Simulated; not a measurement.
# SrSnP (P4/nmm): Migdal–Eliashberg transition temperature

Wanted: λ, ω_log and Tc of SrSnP (P4/nmm). The cell shown first is a relaxed one, from steps not shown here.

Main program and level: unnamed code; DFT PBEsol, scalar-relativistic, plane waves, PAW; PAW set soft_1.

**What experiment says.**

For SrSnP (single crystals grown from Sn flux), “Novel Superconducting SrSnP with Strong Sn-P Antibonding Interaction: Is the Sn Atom Single or Mixed Valent?” (2018, arxiv:1808.03828) gives, by magnetic susceptibility, resistivity, heat capacity: superconducting transition temperature (bulk Tc from susceptibility, resistivity and heat capacity) 2.3 ± 0.1 K.

This is a report of a sequence of runs, with most program output left out.

### Step 1. The cell after earlier relaxation steps

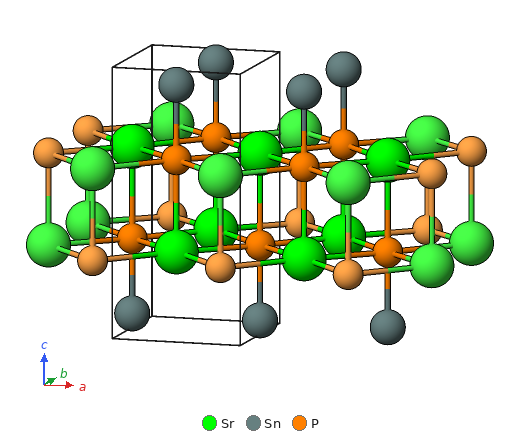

Start, viewed slightly off an axis; strontium green, tin teal, phosphorus orange. 2×1×1 cells are drawn. Some periodic images of atoms are drawn too.

### Step 2. Coupling and resistivity: q 2×2×1, k 6×6×3, scattering 8×8×8

The run that gives the couplings also evaluates McMillan's and Allen and Dynes's formulas and, where asked, the Eliashberg equations, over a range of μ*.

The input, input.yaml:

```yaml
crystal:
  lattice:
    - [4.3181902047, 0.0, 0.0]
    - [0.0, 4.3181902047, 0.0]
    - [0.0, 0.0, 8.8963718587]
  atoms:
    - { symbol: Sr, position: [0.0, 0.5, 0.6674841424] }
    - { symbol: Sr, position: [0.5, 0.0, 0.3325158576] }
    - { symbol: Sn, position: [0.5, 0.0, 0.9481296188] }
    - { symbol: Sn, position: [0.0, 0.5, 0.0518703812] }
    - { symbol: P, position: [0.0, 0.5, 0.3283967128] }
    - { symbol: P, position: [0.5, 0.0, 0.6716032872] }
kpoints:
  mp_grid: { grid: [6, 6, 3] }
hamiltonian:
  xc: pbesol
  pseudopotentials: { kind: paw, paw: { folder: soft_1 }, xc_functional: pbe }
scf:
  occupations: { method: methfessel_paxton, width: 0.2 }
output:
  eigenvalues: true
phonons:
  method: dfpt
  qmesh: [2, 2, 1]
  temperatures: { t_max: 1000, t_step: 50 }
  qpath:
    path:
      - [[0.0, 0.0, 0.0], [0.0, 0.5, 0.0], [0.5, 0.5, 0.0], [0.0, 0.0, 0.0], [0.0, 0.0, 0.5], [0.0, 0.5, 0.5], [0.5, 0.5, 0.5], [0.0, 0.0, 0.5]]
      - [[0.0, 0.5, 0.0], [0.0, 0.5, 0.5]]
      - [[0.5, 0.5, 0.0], [0.5, 0.5, 0.5]]
    npoints: 10
  electrical_resistivity:
    mesh: [8, 8, 8]
    temperatures: [20.0, 50.0, 80.0, 100.0, 150.0, 200.0, 273.0, 300.0, 400.0, 500.0, 600.0, 800.0]
  superconductivity: { mesh: [8, 8, 8] }
```

Command:

```console
dft run input.yaml --threads 8 --pin off --max-ram 20480MiB --backend cpu --events-out ev --progress --plain --runs-dir out
```

It took 8.3 min on 8 threads of Arm Neoverse V1, shared host; peak memory 5.1 GiB.

This step gave:

```yaml
volume_per_atom: 27.65 Å³/atom
metallic_on_mesh: yes
gap_on_the_k_mesh: 0 eV
zero_point_energy: 0.1577 eV/cell
share_of_imaginary_modes_in_the_plain_interpolation_between_solved_wavevectors: 0
highest_frequency_solved_or_plainly_interpolated: 344.6 cm⁻¹
debye_temperature_second_moment: 307 K
resistivity_at_300_k: 65.82 μΩ cm, mean of the axes
coupling_constant_lambda: 0.4838
density_of_states_at_the_fermi_level: 0.8309 states/eV a spin and cell
log_mean_phonon_energy_omega_log: 9.182 meV
transport_coupling_constant_lambda_tr: 0.5528, 0.5528, 0.4514 (xx, yy, zz)
drude_plasma_energy: 4.416, 4.416, 1.997 eV (xx, yy, zz)
resistivity_times_mean_free_path: 24.24, 24.24, 60.4 × 10⁻¹⁶ Ω m² (xx, yy, zz)
second_moment_phonon_energy_omega: 12.75 meV
```

An empty cell: under 1 mK by a formula, or no transition down to the floor of the Eliashberg search. Transition temperatures:

```tsv
μ*	McMillan Tc (K)	Allen–Dynes Tc (K)	isotropic Fermi-surface Tc (K)	isotropic full bandwidth Tc (K)	anisotropic Fermi-surface Tc (K)	anisotropic full bandwidth Tc (K)	anisotropic narrow window Tc (K)
0.08	1.53	1.57	1.41	1.44	1.64	1.63	1.63
0.1	1.13	1.16	1.02	1.04	1.24	1.22	1.22
0.12	0.802	0.818	0.713	0.716	0.904	0.89	0.892
0.13	0.66	0.673	0.584	0.584	0.764	0.75	0.753
0.14	0.534	0.545	0.472	0.471	0.64	0.627	0.63
0.16	0.33	0.336	0.294	0.292	0.435	0.426	0.43
0.2	0.09	0.0913	-	-	0.176	0.172	0.176
```

### Step 3. Electron–phonon run: scattering mesh 12×12×8

The next rung changes the scattering mesh, which samples the Fermi surface.

input.yaml: that of step 2 with these lines changed.

```diff
@@ -32,4 +32,4 @@
   electrical_resistivity:
-    mesh: [8, 8, 8]
+    mesh: [12, 12, 8]
     temperatures: [20.0, 50.0, 80.0, 100.0, 150.0, 200.0, 273.0, 300.0, 400.0, 500.0, 600.0, 800.0]
-  superconductivity: { mesh: [8, 8, 8] }
+  superconductivity: { mesh: [12, 12, 8] }
```

It took 8.7 min on 8 threads; peak memory 5.1 GiB.

This step gave:

| Quantity | Value |
| --- | --- |
| resistivity at 300 K | 63.16 μΩ cm, mean of the axes |
| coupling constant λ | 0.5008 |
| density of states at the Fermi level | 0.8678 states/eV a spin and cell |
| log mean phonon energy ħω_log | 9.16 meV |
| transport coupling constant λ_tr | 0.5719, 0.5719, 0.4772 (xx, yy, zz) |
| Drude plasma energy | 4.687, 4.687, 2.032 eV (xx, yy, zz) |
| resistivity times mean free path | 21.75, 21.75, 61.16 × 10⁻¹⁶ Ω m² (xx, yy, zz) |
| second-moment phonon energy ħω₂ | 12.84 meV |

Transition temperatures:

```tsv
μ*	McMillan Tc (K)	Allen–Dynes Tc (K)	isotropic Fermi-surface Tc (K)	isotropic full bandwidth Tc (K)	anisotropic Fermi-surface Tc (K)	anisotropic full bandwidth Tc (K)	anisotropic narrow window Tc (K)
0.08	1.72	1.77	1.59	1.63	1.81	1.85	1.85
0.1	1.3	1.33	1.18	1.2	1.38	1.41	1.41
0.12	0.942	0.963	0.836	0.844	1.03	1.04	1.04
0.13	0.787	0.803	0.694	0.697	0.875	0.879	0.883
0.14	0.647	0.66	0.569	0.569	0.738	0.738	0.743
0.16	0.416	0.423	0.367	0.362	0.512	0.506	0.512
0.2	0.128	0.13	0.124	0.116	0.216	0.207	0.212
```

The Eliashberg function α²F has structure finer than the step of the table below, so its rows give means over 2.5 meV, whole bins alone (the curve runs from 0.183 to 46.6 meV). Peaks (meV: height): α²F 7.49: 0.307, 9.68: 0.265, 12.60: 0.287, 16.25: 0.0837, 25.02: 0.166, 26.85: 0.162, 38.90: 0.175; α²F tr 7.49: 0.338, 10.78: 0.338, 12.60: 0.367, 16.25: 0.0909, 25.02: 0.128, 26.85: 0.125, 39.27: 0.174.

Eliashberg function α²F against phonon energy; means over each step:

```tsv
phonon energy (meV)	α²F	α²F tr
2.5	0.00669	0.00226
5.0	0.0935	0.0779
7.5	0.229	0.245
10.0	0.218	0.292
12.5	0.168	0.217
15.0	0.0603	0.0712
17.5	0.0304	0.0274
20.0	0	0
22.5	2.9e-4	3.2e-4
25.0	0.0817	0.0583
27.5	0.0530	0.0389
30.0	0	0
32.5	0	0
35.0	0	0
37.5	0.00907	0.00814
40.0	0.0934	0.104
42.5	0.0166	0.0209
45.0	0.00692	0.00512
```

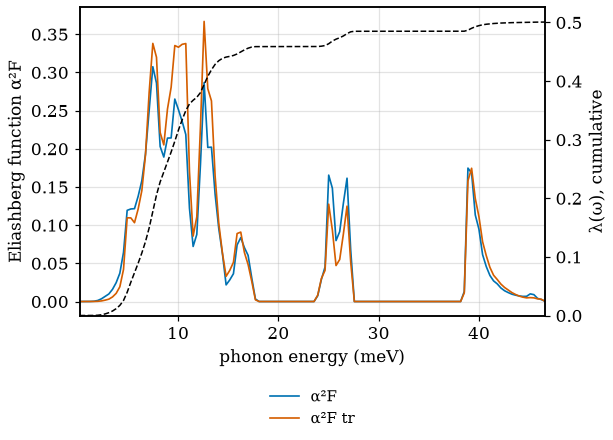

Eliashberg function α²F against phonon energy. The dashed line is the running λ.

The Eliashberg function α²F has structure finer than the step of the table below, so its rows give means over 2.5 meV, whole bins alone (the curve runs from 0.183 to 46.6 meV). Peaks (meV: height): α²F 7.49: 0.307, 9.68: 0.265, 12.60: 0.287, 38.90: 0.175; Sr 10.78: 0.056, 12.60: 0.0939, 13.33: 0.0931, 16.25: 0.0597; Sn 7.49: 0.280, 9.68: 0.208, 12.60: 0.181; P 25.02: 0.149, 26.85: 0.143, 38.90: 0.143.

Table of Eliashberg function α²F by phonon energy; means over each step:

```tsv
phonon energy (meV)	α²F	Sr	Sn	P
2.5	0.00669	0.00164	0.00445	5.8e-4
5.0	0.0935	0.00625	0.0854	0.00190
7.5	0.229	0.0214	0.202	0.00537
10.0	0.218	0.0461	0.161	0.0105
12.5	0.168	0.0721	0.0871	0.00875
15.0	0.0603	0.0436	0.0129	0.00386
17.5	0.0304	0.0215	0.00646	0.00236
20.0	0	0	0	0
22.5	2.9e-4	7.6e-6	0	2.8e-4
25.0	0.0817	0.0107	1.9e-4	0.0708
27.5	0.0530	0.00706	1.6e-4	0.0458
30.0	0	0	0	0
32.5	0	0	0	0
35.0	0	0	0	0
37.5	0.00907	7.2e-5	0.00158	0.00742
40.0	0.0934	5.5e-4	0.0148	0.0781
42.5	0.0166	1.0e-4	0.00243	0.0140
45.0	0.00692	0	0.00105	0.00585
```

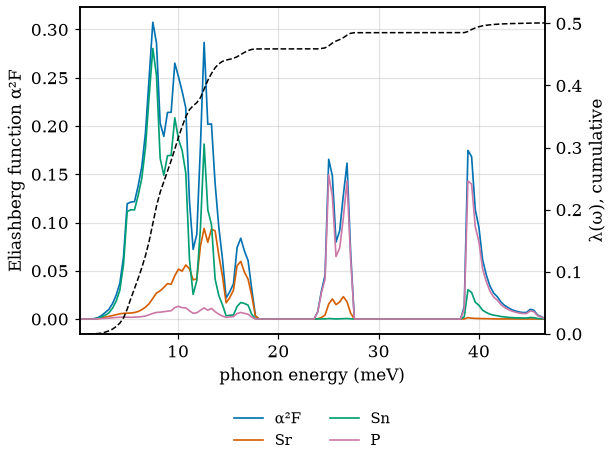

Eliashberg function α²F against phonon energy. The dashed line is the running λ.

Anisotropic full-bandwidth solution, weighted at the Fermi level. Gaps:

```tsv
mu*	T (K)	mean gap (meV)	5 % (meV)	95 % (meV)	mean Z
0.1	0.351	0.202	0.132	0.26	1.5
0.1	0.703	0.191	0.126	0.247	1.5
0.1	1.05	0.154	0.101	0.198	1.5
0.1	1.26	0.104	0.0686	0.134	1.5
0.13	0.22	0.124	0.0751	0.164	1.5
0.13	0.439	0.117	0.0714	0.155	1.5
0.13	0.659	0.094	0.0574	0.125	1.5
0.13	0.791	0.0634	0.0388	0.084	1.5
0.16	0.127	0.0696	0.0384	0.0956	1.5
0.16	0.253	0.0659	0.0364	0.0904	1.5
0.16	0.38	0.0527	0.0293	0.0723	1.5
0.16	0.456	0.0355	0.0198	0.0487	1.5
```

The dTc/da2F by phonon energy:

```tsv
phonon energy (meV)	dTc/da2F (K/meV)
2.5	3.92
5.0	2.57
7.5	1.89
10.0	1.49
12.5	1.21
15.0	1.02
17.5	0.871
20.0	0.757
22.5	0.667
25.0	0.594
27.5	0.533
30.0	0.483
32.5	0.439
35.0	0.401
37.5	0.369
40.0	0.341
42.5	0.316
45.0	0.295
```

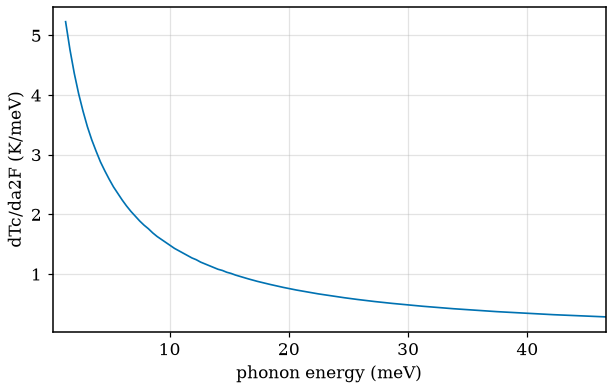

dTc/da2F, plotted against phonon energy.

Share of the Fermi-level states against lambda of a state:

```tsv
lambda of a state	share of the Fermi-level states
0.225	3.0e-4
0.256	0
0.286	0
0.317	0.0023
0.347	0.0645
0.377	0.172
0.408	0.0379
0.438	0.0491
0.469	0.121
0.499	0.120
0.529	0.0278
0.560	0.107
0.590	0.162
0.621	0.0804
0.651	0.0233
0.681	0.018
0.712	0.0065
0.742	2.0e-4
0.773	0.0061
0.803	0
0.833	0
0.864	5.0e-4
0.894	1.0e-4
0.925	0
```

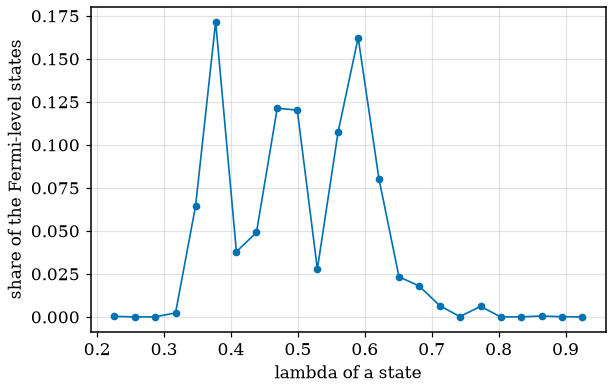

Share of the Fermi-level states, plotted against lambda of a state.

### Step 4. Outcome

* meshes: q 2×2×1, k 6×6×3, scattering 12×12×8
* coupling constant λ: 0.501
* log mean phonon energy ħω_log: 9.16 meV
* Allen–Dynes Tc at μ* = 0.1: 1.33 K
* Allen–Dynes Tc at μ* = 0.13: 0.803 K
* anisotropic Eliashberg Tc at μ* = 0.1: 1.41 K
* anisotropic Eliashberg Tc at μ* = 0.13: 0.879 K

**Reading.** In the last run (PBEsol, q 2×2×1, k 6×6×3, scattering 12×12×8), with λ = 0.50 and ħω_log = 9.16 meV, Tc at μ* = 0.13 is 0.79 K by McMillan's formula, 0.80 K by Allen and Dynes's and 0.88 K by the anisotropic Eliashberg equations. Raising μ* from 0.10 to 0.16 lowers the Allen–Dynes value from 1.3 to 0.42 K. The mean gap at a quarter of Tc gives 2Δ/k_B Tc = 3.27, against 3.53 in weak-coupling theory. The gap spreads from 0.075 to 0.16 meV over nine tenths of the Fermi surface. By the run's own test λ is not converged in the fine mesh: it moves by 50 % between the two finest. The run's transport test calls it not converged in the mesh; ρ(300 K) moves by 30 % in the component that moves most. λ of these runs moves by 5 to 50 % between their two finest meshes, and Tc by more, so small gaps between the runs or to the measured value rank nothing. These meshes are coarse. Over the runs, λ takes the values 0.484 and 0.501, in the order shown. The q mesh has one point along an axis, so branches along it are rough.  μ* is a typed number, phonons are harmonic, and spin fluctuations are left out; at μ* = 0.13 McMillan's formula turns 1 % in λ into about 5.0 % in Tc.

Calculation against experiment:

```
                                                   quantity  measured  Allen–Dynes, PBEsol, q 2×2×1, fine 8×8×8  Eliashberg, PBEsol, q 2×2×1, fine 8×8×8  Allen–Dynes, PBEsol, q 2×2×1, fine 12×12×8  Eliashberg, PBEsol, q 2×2×1, fine 12×12×8
superconducting transition temperature (μ* = 0.13) (kelvin)       2.3                            0.67 (-70.7 %)                           0.75 (-67.4 %)                              0.80 (-65.1 %)                             0.88 (-61.8 %)
```

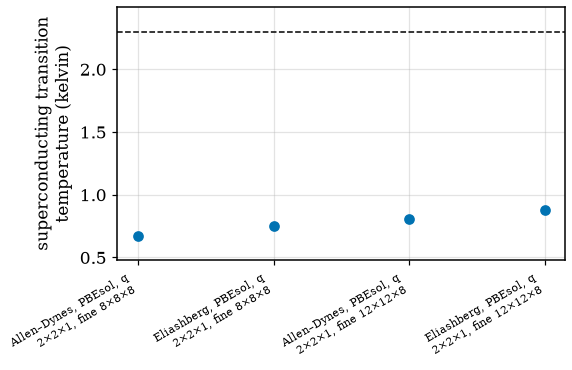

The superconducting transition temperature by level; the dashed line is the measured value.

Measured values from arxiv:1808.03828 (2018).

**Verdict.** For the superconducting transition temperature, of the levels listed nearest comes Eliashberg, PBEsol, q 2×2×1, fine 12×12×8 (-61.8 %, a clear miss) and farthest Allen–Dynes, PBEsol, q 2×2×1, fine 8×8×8 (-70.7 %, a clear miss). Limits of convergence are named above.

[Logs are printed without paths, hosts, clocks, repeated set-up lines and the standing remarks that a program may print on its own settings, such as how far it seeks lower states.]

[Hosts, paths, dates, database ids (printed as entryN), source tags and the programs' standing remarks are cut or masked in the printed files.]
